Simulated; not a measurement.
# Ti4O5: W on a Ti site, part 2 of 3

What does W on a Ti site do to the electrons of Ti4O5 (I4/m host)? The defect is relaxed in a supercell and its densities are compared with the perfect crystal's.

DFT PBE, scalar-relativistic, plane waves, PAW. The steps go on from the part before.

## (4) The neutral defect

input.yaml

```yaml
crystal:
  lattice:
    - [3.306168, -3.306168, -6.225856]
    - [-3.306168, 3.306168, -6.225856]
    - [6.612336, 6.612336, -4.150571]
  atoms:
    - { symbol: W, position: [0.6620268844, 0.0727081044, 0.4217556026], spin: 0.2 }
    - { symbol: Ti, position: [0.6684779114, 0.059081115, 0.9155957069] }
    - { symbol: Ti, position: [1.005839273, 0.4129059449, 0.4080312891] }
    - { symbol: Ti, position: [0.9996685837, 0.3961141358, 0.9137715039] }
    - { symbol: Ti, position: [0.3330801448, 0.7341018282, 0.4133032103] }
    - { symbol: Ti, position: [0.3402556876, 0.7237864206, 0.9146121347] }
    - { symbol: Ti, position: [1.0130947025, 0.7802611517, 0.3068458753] }
    - { symbol: Ti, position: [0.9901775612, 0.8165559785, 0.8006482861] }
    - { symbol: Ti, position: [0.320200951, 0.1311700035, 0.3156291081] }
    - { symbol: Ti, position: [0.3132413334, 0.1475785863, 0.8089139729] }
    - { symbol: Ti, position: [0.656811124, 0.4608992965, 0.3150847351] }
    - { symbol: Ti, position: [0.6510925866, 0.473762514, 0.8083351236] }
    - { symbol: Ti, position: [0.3244902964, 0.5414592769, 0.197018668] }
    - { symbol: Ti, position: [0.3475706751, 0.5262008594, 0.6963194878] }
    - { symbol: Ti, position: [0.6736102058, 0.864912443, 0.1828039041] }
    - { symbol: Ti, position: [0.6697974588, 0.8756951788, 0.6802333827] }
    - { symbol: Ti, position: [0.0123597708, 0.2031186454, 0.1849479501] }
    - { symbol: Ti, position: [0.0108503902, 0.1857267857, 0.6973901199] }
    - { symbol: Ti, position: [0.6688456907, 0.2693772475, 0.0827399136] }
    - { symbol: Ti, position: [0.6635051973, 0.2680506748, 0.5828608534] }
    - { symbol: Ti, position: [0.0035668732, 0.5941880904, 0.0890968961] }
    - { symbol: Ti, position: [0.0016273881, 0.6003743455, 0.5794543697] }
    - { symbol: Ti, position: [0.3430150843, 0.9302348255, 0.0898979335] }
    - { symbol: Ti, position: [0.323984816, 0.9396808092, 0.5864879993] }
    - { symbol: O, position: [0.1555958153, 0.7737092989, 0.0993077395] }
    - { symbol: O, position: [0.1576283226, 0.7586267939, 0.6101229187] }
    - { symbol: O, position: [0.4887596459, 0.1040071843, 0.1085429293] }
    - { symbol: O, position: [0.472169137, 0.109045038, 0.6156322015], spin: 0.2 }
    - { symbol: O, position: [0.8196340662, 0.4309532722, 0.1097054281] }
    - { symbol: O, position: [0.8277555585, 0.4246802148, 0.6079078924] }
    - { symbol: O, position: [0.8233997997, 0.0343245191, 0.2156540078], spin: 0.2 }
    - { symbol: O, position: [0.8193376635, 0.0412984035, 0.7028536686] }
    - { symbol: O, position: [0.1624703984, 0.3668453802, 0.2055518438] }
    - { symbol: O, position: [0.154241272, 0.3771994564, 0.7041542315] }
    - { symbol: O, position: [0.4959846073, 0.6979180643, 0.2068020998] }
    - { symbol: O, position: [0.4905052294, 0.7120767401, 0.7023615066] }
    - { symbol: O, position: [0.5028954553, 0.2963512566, 0.2920813427], spin: 0.2 }
    - { symbol: O, position: [0.5092786351, 0.2904445477, 0.7963240686] }
    - { symbol: O, position: [0.83739268, 0.6294989012, 0.2921724576] }
    - { symbol: O, position: [0.8398443634, 0.6333969737, 0.7870200538] }
    - { symbol: O, position: [0.1752024228, 0.9627126885, 0.2925712208] }
    - { symbol: O, position: [0.1777080102, 0.9595076176, 0.8000427273] }
    - { symbol: O, position: [0.1958826791, 0.5524388941, 0.4022635231] }
    - { symbol: O, position: [0.1717469089, 0.5746621148, 0.8894455077] }
    - { symbol: O, position: [0.5126087547, 0.9034483967, 0.3892981429], spin: 0.2 }
    - { symbol: O, position: [0.5040572096, 0.9075460118, 0.8883012613] }
    - { symbol: O, position: [0.8544755637, 0.2363408533, 0.3898080236], spin: 0.2 }
    - { symbol: O, position: [0.8418673112, 0.2361985245, 0.8893912222] }
    - { symbol: O, position: [0.4974110884, 0.4991000009, 0.0050722909] }
    - { symbol: O, position: [0.502635984, 0.5051873689, 0.5031534088] }
    - { symbol: O, position: [0.836635472, 0.8276104995, -0.0031841816] }
    - { symbol: O, position: [0.8422688831, 0.8355323606, 0.4925031096], spin: 0.2 }
    - { symbol: O, position: [0.1687501172, 0.1643303361, 0.0016512584] }
    - { symbol: O, position: [0.1587644734, 0.1697143156, 0.501684319] }
magnetization:
  spin_polarized: true
basis:
  ecutwfc: 420
  fft_grid_basis: typed
kpoints:
  mp_grid: { grid: [2, 2, 1] }
hamiltonian:
  xc: pbe
  pseudopotentials: { kind: paw }
scf:
  occupations: { method: gaussian, width: 0.05 }
output:
  forces: true
  stress: false
  eigenvalues: true
  bader: true
  write_density: true
  volumetric_format: npy
  populations: true
```

On the command line:

```console
dft run input.yaml --threads 8 --pin off --max-ram 16384MiB --backend cpu --events-out ev --progress --plain --runs-dir out
```

Output:

```text
Warning: RAYON_NUM_THREADS=8 ignored (pool sized by the plan → 8); use --threads N
Engine: dft, x86_64-unknown-linux-gnu
Pseudopotentials: kind: paw
Pseudopotential: W, paw, valence charge 14, recommended cutoff 420 eV (normal), W.paw
Pseudopotential: Ti, paw, valence charge 12, recommended cutoff 420 eV (normal), Ti.paw
Pseudopotential: O, paw, valence charge 6, recommended cutoff 420 eV (normal), O.paw
Functional definition: PBE
  parameter kappa = 0.804
  parameter beta = 0.06672455060314922
  exchange = pbe_x(kappa = kappa, mu = beta*pi^2/3)
  correlation = pbe_c(beta = beta)
Crystal: 54 atoms, lattice volume = 544.426 Å³
Basis set: ecut = 420 eV, 10611 PW (Γ), exchange–correlation on 108×108×144 points (8 copies of the dense FFT grid, shifted against one another)
Bands: 290, of which v1, the nominal top of the filled ones, is band 235 counted from 1 (234 counted from 0)
Symmetry: 1 space group operations
Space group: P1 (ITA 1), of the structure as read, at distance tolerance 8.2e-5 Å
Magnetic group: BNS 1.1 (UNI 1), of the structure as read, at distance tolerance 8.2e-5 Å
k-points: 4
Non-local potential: W, projectors of the file, l = 0: 3, l = 1: 2, l = 2: 2, l = 3: 1
Non-local potential: Ti, projectors of the file, l = 0: 3, l = 1: 2, l = 2: 3, l = 3: 1
Non-local potential: O, projectors of the file, l = 0: 2, l = 1: 2, l = 2: 1
PAW form: soft (Blöchl's): semilocal exchange-correlation on the pseudo side does not see the compensation charge
PAW one-centre angular grid: W, 590 points (default); XC on 64 Gauss nodes
PAW one-centre angular grid: Ti, 590 points (default); XC on 64 Gauss nodes
PAW one-centre angular grid: O, 110 points (default); XC on 64 Gauss nodes
Initial density: superposition of atomic densities (chi_scale 0.1, normalization cell, long waves kept (reshape's long-wave potential 0.40 eV rms))
Starting moments: Σ|m| = 1.4 μB on 7 of 54 sites
Initial wavefunctions: pseudopotential atomic-orbital guess
Functional: x = pbe(κ = 0.804, μ = 0.2195149727645171), c = pbe(β = 0.06672455060314922)
SCF iter   1: F=—  HF=-84986.390328 eV  |F-HF|=—  |Δ(HF+E_count)|=         —  Δρ=6.80e-2 (↑6.80e-2 ↓6.32e-2)  dr2=2.62e2  dr2_m=1.45e-1  M=0.066 μB ∫|m|=0.320 μB  β_m=0.30  ethr=3.10e-3  ⟨swp⟩=5.0  Hψ=8749  notcnv=0
Mixer restart at iter 1: flushing history
preconditioner: auto → Kerker (q_TF=auto, 2.662 Å⁻¹)  [metal: Δε(μ)=0.005 eV  Ē_g=8.961 eV  σ=0.050 eV  W_gap=0.05  n_scr=180 (ndim 8)  ℏωp=26.5 eV  f_vac=0.000  D(μ)=24.42/eV (n_scr^D=212)]
spin=Collinear: Kerker preconditioning applied to the charge; magnetization (m = ρ↑ − ρ↓) channel mixes plain (no charge-response kernel on spin).
SCF iter   2: F=—  HF=-84968.464969 eV  |F-HF|=—  |Δ(HF+E_count)|=    1.79e1  Δρ=3.54e-2 (↑3.54e-2 ↓3.28e-2)  dr2=7.13e1  dr2_m=8.80e-2  M=0.016 μB ∫|m|=0.221 μB  β_m=0.35  ethr=3.10e-3  ⟨swp⟩=3.0  Hψ=4596  notcnv=0  defer=336
[... 1 line left out ...]
spin=Collinear: Resta preconditioning applied to the charge; magnetization (m = ρ↑ − ρ↓) channel mixes plain (no charge-response kernel on spin).
[... 20 lines left out ...]
SCF iter  23: F=—  HF=-84967.732441 eV  |F-HF|=—  |Δ(HF+E_count)|=   2.36e-8  Δρ=1.28e-6 (↑1.28e-6 ↓1.16e-6)  dr2=4.23e-8  dr2_m=8.77e-10  M=-0.000 μB ∫|m|=0.000 μB  β_m=0.47  ethr=2.13e-11  ⟨swp⟩=19.5  Hψ=12154  notcnv=0
SCF iter  24: F=—  HF=-84967.732441 eV  |F-HF|=—  |Δ(HF+E_count)|=   1.09e-8  Δρ=7.93e-7 (↑7.93e-7 ↓7.89e-7)  dr2=2.85e-8  dr2_m=5.65e-10  M=-0.000 μB ∫|m|=0.000 μB  β_m=0.51  ethr=9.00e-12  ⟨swp⟩=3.0  Hψ=5043  notcnv=0
SCF iter  25: F=-84967.732441 eV  HF=-84967.732441 eV  |F-HF|=3.28e-8  |Δ(HF+E_count)|=   3.43e-9  Δρ=8.76e-7 (↑8.76e-7 ↓7.79e-7)  dr2=3.72e-8  dr2_m=3.93e-10  M=-0.000 μB ∫|m|=0.000 μB  ethr=6.07e-12  ⟨swp⟩=2.0  Hψ=4232  notcnv=0
SCF 1 converged in 25 iterations: F = -84967.732441 eV  dr2 = 3.72e-8
WARN: the starting moments were not kept: the SCF closed with an absolute magnetisation of 3.0e-4 μB, where they sum to 1.4 μB in size (7 sites). That is at most 0.1 of that sum. Measured as dr2_m measures the in/out step, that magnetisation stands 3.0e-9 eV from none, at or under the dr2_threshold of 1.0e-7 eV: it is no larger than a step whose dr2_m would equal this threshold. The system may hold no moment; this SCF shows only that its start led to no more than that. To try another start: raise the starting moments (crystal.atoms[].spin, magnetization.per_species, magnetization.initial_magnetization, or on a non-collinear deck that types none of these the spinor_matrix: blocks that start its atoms; where the total moment is fixed, keep their sum and leave initial_magnetization as it is; typed ones take the place of any that the run laid by itself, positive ones on a crystal's lanthanoids without a Hubbard term where scf.initial_density.shell_occupations: [] is typed) or, if the notice of its spin-set hold's release reads "site moments contracting" or "site moments show no strong build", lengthen the hold (scf.mixing.spin_hold: { on: { confirm: 4 } }). Each may lead to a state that holds a moment. A second SCF, from the converged charge density, with the starting moments and any scf.initial_density.shell_occupations laid on it anew, would have followed, and was not run: the deck does not ask for one (magnetization.retry_lost_moments is false, the default). To let it run, set magnetization.retry_lost_moments: true and run the deck again, where that key's refused combinations let it; where memory then withholds it, that run's warning says so.
SCF converged after 25 iterations
Magnetization: -0.0000 μB (235.0000 up, 235.0000 down)
Absolute magnetization: 0.0003 μB (∫|ρ↑−ρ↓|, with the PAW one-centre terms)
Spin contamination: 0.0000 ħ² per cell (⟨S²⟩ above its minimum at these occupations)
Per-site moments (μB) at R_I (Å): [(-5.844042582714835e-6, 0.850438349938675), (1.2966481912097042e-6, 0.8323358021843628), (-6.310974659108055e-6, 0.8424788728644061), (3.509429756284034e-6, 0.8442634781308822), (9.915167025971419e-6, 0.8430661139676098), (-7.382062306911537e-6, 0.8151517743770655), (-5.1667954480775e-6, 0.8387368464269396), (-2.2103727257474957e-5, 0.8211399484514877), (-4.789595480413017e-6, 0.8147704938747606), (1.0661037270863752e-5, 0.805888062487118), (1.865122837246003e-6, 0.8212091358602592), (1.719805277600563e-5, 0.8337767903752299), (5.2789682287993655e-6, 0.8376853606092814), (-2.2040743173827944e-5, 0.8189709227034664), (1.972927251067769e-6, 0.8148658440545564), (1.1776443923290089e-5, 0.8324167706077102), (-1.160468686451817e-5, 0.8011008628055188), (9.856519044577958e-6, 0.8184551903054291), (-5.9264317985236545e-6, 0.8298582368708364), (5.805436982529163e-6, 0.8290485524560406), (1.3192511948469149e-5, 0.8503564517627975), (-4.7619470817021015e-6, 0.8310242083583016), (-1.430224644225635e-6, 0.8546316239748802), (5.16921516199907e-6, 0.8298186632558917), (-1.0624384279371202e-7, 0.8444910835977614), (4.072196673717716e-7, 0.8530678070427724), (1.3776209633480165e-7, 0.8493406899107064), (-1.9347609824950694e-7, 0.8374835613767275), (1.6212005308827865e-7, 0.8549774605701923), (3.7022337772930327e-8, 0.8560997928590022), (8.670628924533278e-8, 0.8751250033165969), (1.1181658645849166e-8, 0.8516164938814519), (4.476633199295331e-8, 0.8454163649499266), (4.88330950296626e-8, 0.8515270454957987), (9.380096124999746e-8, 0.8492628638989682), (-8.354120979745427e-8, 0.8476163530925661), (1.198118454321046e-7, 0.8585729962951898), (-8.484888074608738e-8, 0.8563551632974663), (-1.9560787784279622e-8, 0.8623789176911791), (-1.6789777078192552e-7, 0.8639763954218431), (-1.0719755116478922e-7, 0.8503596417209185), (-6.530077420788426e-8, 0.8520482736951601), (-4.892526234799348e-7, 0.8310242083583016), (1.177363019124679e-7, 0.8519188688681906), (1.8748243546635689e-7, 0.8594173135514068), (1.4487959533027804e-8, 0.8544698711473144), (7.467860495844826e-8, 0.8632284994500317), (-1.2043767364813663e-7, 0.8456971854028665), (1.8868622646258343e-7, 0.8151517743770655), (6.353436619421692e-7, 0.8189709227034664), (5.517645882296076e-7, 0.8148658440545564), (-2.470194177962922e-7, 0.8324167706077102), (1.250263141541331e-7, 0.8011008628055188), (-1.6836678137247584e-7, 0.8147704938747606)]
Free energy (F): -84967.732441 eV
Harris-Foulkes:  -84967.732441 eV  (|F-HF|=3.28e-8)
Internal energy: -84967.730115 eV  (E = F + TS)
E sigma→0 (E₀):  -84967.731278 eV
Entropy (-TS):   -0.002327 eV (-0.043 meV/atom)
Fermi energy:    15.381961 eV
--- Per-component energies (eV) ---
  E_band       = -3053.913727
  E_kinetic    = 12072.558627
  E_local      = -27458.604389  (includes V_loc(G=0)·N_el)
  E_nonlocal   = 1620.336823
  E_hartree    = 10881.929481
  E_xc         = -4759.131324
  E_vxc        = -5920.799587  (∫ρ·V_xc dr)
  E_paw        = -37406.436498  (= ΣΔE_a)
  E_vpaw       = -5131.337489  (= ΣTr[D̂ρ^β])
  E_aug_tail   = 0.075872  (compensation charges beyond the density's cutoff)
  E_ewald      = -39918.458707
  E_smearing   = -0.002327  (= −TS)
  E_closure    = -0.000000  (closes the sum)
  Σ components = -84967.732441   (vs F -84967.732441, Δ=0.00e0)
--- Forces (eV/Å), atoms counted from 1 ---
  atom   1  W      0.00220163     0.02586152     0.00400482
  atom   2  Ti     0.00497436     0.00250375    -0.00851434
  atom   3  Ti    -0.00790924     0.00013855    -0.00399748
  atom   4  Ti     0.00323060    -0.00611467    -0.00842869
  atom   5  Ti     0.00163705    -0.00478695    -0.00842653
  atom   6  Ti    -0.00237741     0.00322080    -0.00843872
  atom   7  Ti     0.00931406     0.00151221     0.00681899
  atom   8  Ti    -0.00564903     0.01001017    -0.00146591
  atom   9  Ti     0.01072729     0.00415951    -0.00486496
  atom  10  Ti    -0.00597783     0.00583674    -0.01001013
  atom  11  Ti    -0.00044689     0.00976716     0.00105299
  atom  12  Ti    -0.00552642     0.01658202     0.00076497
  atom  13  Ti     0.00119019     0.00410226     0.00437980
  atom  14  Ti    -0.00117848    -0.01734908     0.00307127
  atom  15  Ti     0.00065185     0.00724215    -0.00212296
  atom  16  Ti    -0.00579834    -0.00664139     0.00464567
  atom  17  Ti     0.00282707    -0.00150997    -0.01111983
  atom  18  Ti     0.00362640    -0.00491536    -0.00114050
  atom  19  Ti    -0.00246325     0.00660491     0.01120121
  atom  20  Ti    -0.01747176    -0.00660547     0.00542299
  atom  21  Ti     0.00879607    -0.00845627     0.00173572
  atom  22  Ti    -0.00320426    -0.00551338     0.01934531
  atom  23  Ti    -0.00657110    -0.01204448     0.00530572
  atom  24  Ti    -0.01034788    -0.00350267     0.00125413
  atom  25  O      0.00058455     0.00558751    -0.00674330
  atom  26  O      0.00258201     0.00575813     0.00061320
  atom  27  O     -0.00091075     0.00698731     0.01148860
  atom  28  O     -0.00069365     0.00743969     0.00069726
  atom  29  O      0.00081969     0.00631358     0.00425555
  atom  30  O      0.00520729    -0.00006255    -0.00157813
  atom  31  O     -0.00181209    -0.00950324    -0.00027811
  atom  32  O     -0.00906387    -0.00733908     0.00352755
  atom  33  O     -0.00476062     0.00420419    -0.00360476
  atom  34  O     -0.00333833    -0.00047576     0.00388608
  atom  35  O     -0.00562284    -0.00062982     0.00134805
  atom  36  O      0.00058704     0.00428200    -0.00180965
  atom  37  O     -0.00834003     0.00300846    -0.00072324
  atom  38  O      0.00287677     0.00567916    -0.00143496
  atom  39  O      0.00002856    -0.00153599    -0.00016736
  atom  40  O      0.00078542     0.00168068    -0.00773079
  atom  41  O      0.00601713     0.00000925    -0.00340505
  atom  42  O      0.00763931    -0.00167582    -0.00476138
  atom  43  O     -0.00237632    -0.01279903    -0.00491692
  atom  44  O      0.00726697    -0.00504334    -0.00202411
  atom  45  O      0.00017250    -0.00925185     0.00177956
  atom  46  O      0.00347327    -0.00744886     0.00169445
  atom  47  O      0.00521484    -0.00437481    -0.00779911
  atom  48  O      0.00322540    -0.00753364     0.00280439
  atom  49  O     -0.00052714    -0.00249309     0.00231606
  atom  50  O      0.00024624     0.00529331     0.00175245
  atom  51  O     -0.00111210    -0.00634290     0.00417733
  atom  52  O      0.01492373    -0.00912080    -0.00176018
  atom  53  O     -0.00244482     0.00354010     0.00353883
  atom  54  O      0.00506574     0.00566833     0.00441928
  max |Σ_I F_I| component: 7.68e-5 eV/Å
--- Band table (eV; the first three rows and the last of 8) ---
[... 4 lines left out ...]
--- Löwdin populations: 54 sites ---
  site symbol       q [e]    m [muB]
     0      W     13.0325    -0.0000
     1     Ti     11.1201     0.0000
     2     Ti     11.1347    -0.0000
     3     Ti     11.1184     0.0000
     4     Ti     11.1149     0.0000
     5     Ti     11.0751    -0.0000
     6     Ti     11.1422    -0.0000
     7     Ti     11.0501    -0.0000
     8     Ti     11.0482    -0.0000
     9     Ti     11.0367     0.0000
    10     Ti     11.0557     0.0000
    11     Ti     11.0729     0.0000
    12     Ti     11.1050     0.0000
    13     Ti     11.0661    -0.0000
    14     Ti     11.0577     0.0000
    15     Ti     11.0637     0.0000
    16     Ti     11.0498    -0.0000
    17     Ti     11.0722     0.0000
    18     Ti     11.0886    -0.0000
    19     Ti     11.1161     0.0000
    20     Ti     11.1072     0.0000
    21     Ti     11.0802    -0.0000
    22     Ti     11.1104    -0.0000
    23     Ti     11.1457     0.0000
    24      O      6.6499    -0.0000
    25      O      6.6793     0.0000
    26      O      6.6660     0.0000
    27      O      6.6381    -0.0000
    28      O      6.6691     0.0000
    29      O      6.7026     0.0000
    30      O      6.7406     0.0000
    31      O      6.6835     0.0000
    32      O      6.6788     0.0000
    33      O      6.6922     0.0000
    34      O      6.6912     0.0000
    35      O      6.6931    -0.0000
    36      O      6.7107     0.0000
    37      O      6.6975    -0.0000
    38      O      6.7020     0.0000
    39      O      6.7428    -0.0000
    40      O      6.7012    -0.0000
    41      O      6.6822    -0.0000
    42      O      6.5984    -0.0000
    43      O      6.6938     0.0000
    44      O      6.6699     0.0000
    45      O      6.6969     0.0000
    46      O      6.6572     0.0000
    47      O      6.6736    -0.0000
    48      O      6.6392     0.0000
    49      O      6.6322     0.0000
    50      O      6.6347     0.0000
    51      O      6.6323    -0.0000
    52      O      6.6262     0.0000
    53      O      6.6311    -0.0000
  spilling = 0.003680 (of n_electrons = 470.000000)
--- Bader charges: 54 sites ---
  site symbol  charge [e]  shift [e]    m [muB]
     0      W      1.5447     0.0026     0.0000
     1     Ti      1.6303     0.0005     0.0000
     2     Ti      1.6119     0.0005     0.0000
     3     Ti      1.6246     0.0004     0.0000
     4     Ti      1.6624     0.0006     0.0000
     5     Ti      1.7143     0.0010     0.0000
     6     Ti      1.5916     0.0004     0.0000
     7     Ti      1.7432     0.0009     0.0000
     8     Ti      1.7491     0.0010     0.0000
     9     Ti      1.7809     0.0013     0.0000
    10     Ti      1.7373     0.0008     0.0000
    11     Ti      1.6918     0.0005     0.0000
    12     Ti      1.6794     0.0007     0.0000
    13     Ti      1.7275     0.0008     0.0000
    14     Ti      1.7150     0.0008     0.0000
    15     Ti      1.7194     0.0010     0.0000
    16     Ti      1.7485     0.0011     0.0000
    17     Ti      1.7162     0.0008     0.0000
    18     Ti      1.6877     0.0008     0.0000
    19     Ti      1.6523     0.0008     0.0000
    20     Ti      1.6670     0.0005     0.0000
    21     Ti      1.6783     0.0008     0.0000
    22     Ti      1.6629     0.0004     0.0000
    23     Ti      1.6033     0.0004     0.0000
    24      O     -1.3800     0.0006     0.0000
    25      O     -1.3642     0.0004     0.0000
    26      O     -1.3688     0.0005     0.0000
    27      O     -1.2968     0.0000     0.0000
    28      O     -1.3704     0.0004     0.0000
    29      O     -1.3526     0.0002     0.0000
    30      O     -1.3347     0.0006     0.0000
    31      O     -1.3595     0.0004     0.0000
    32      O     -1.3710     0.0004     0.0000
    33      O     -1.3562     0.0002     0.0000
    34      O     -1.3707     0.0003     0.0000
    35      O     -1.3683     0.0003     0.0000
    36      O     -1.3377     0.0004     0.0000
    37      O     -1.3626     0.0002     0.0000
    38      O     -1.3633     0.0002     0.0000
    39      O     -1.3593     0.0001     0.0000
    40      O     -1.3700     0.0002     0.0000
    41      O     -1.3580     0.0004     0.0000
    42      O     -1.3752     0.0012     0.0000
    43      O     -1.3749     0.0003     0.0000
    44      O     -1.3402     0.0002     0.0000
    45      O     -1.3627     0.0003     0.0000
    46      O     -1.3082     0.0001     0.0000
    47      O     -1.3784     0.0005     0.0000
    48      O     -1.3010     0.0014     0.0000
    49      O     -1.2990     0.0016     0.0000
    50      O     -1.3050     0.0015     0.0000
    51      O     -1.2462     0.0008     0.0000
    52      O     -1.3051     0.0018     0.0000
    53      O     -1.2996     0.0016     0.0000
  estimated error of the sums over rays = 6.2e-4 e
```

It took 2.3 min on 8 threads of Intel Xeon Platinum 8259CL at 2.50GHz (Skylake/Cascade Lake), shared host; peak memory 4.9 GiB.

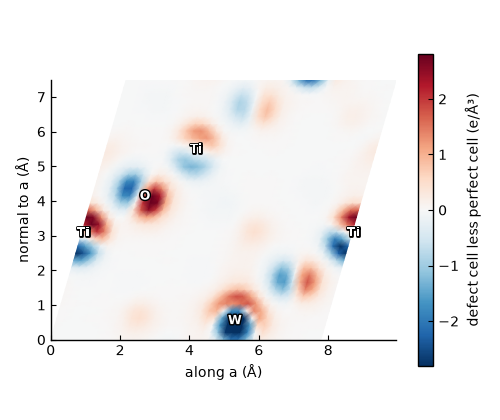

Density of the defect cell less that of the perfect one in a lattice plane of the grid's cell (edges 7.79 and 7.79 Å, at 0.408 of the third edge), which holds W and Ti and O; moved atoms show as pairs of gain and loss.

[end of part 2 of 3]
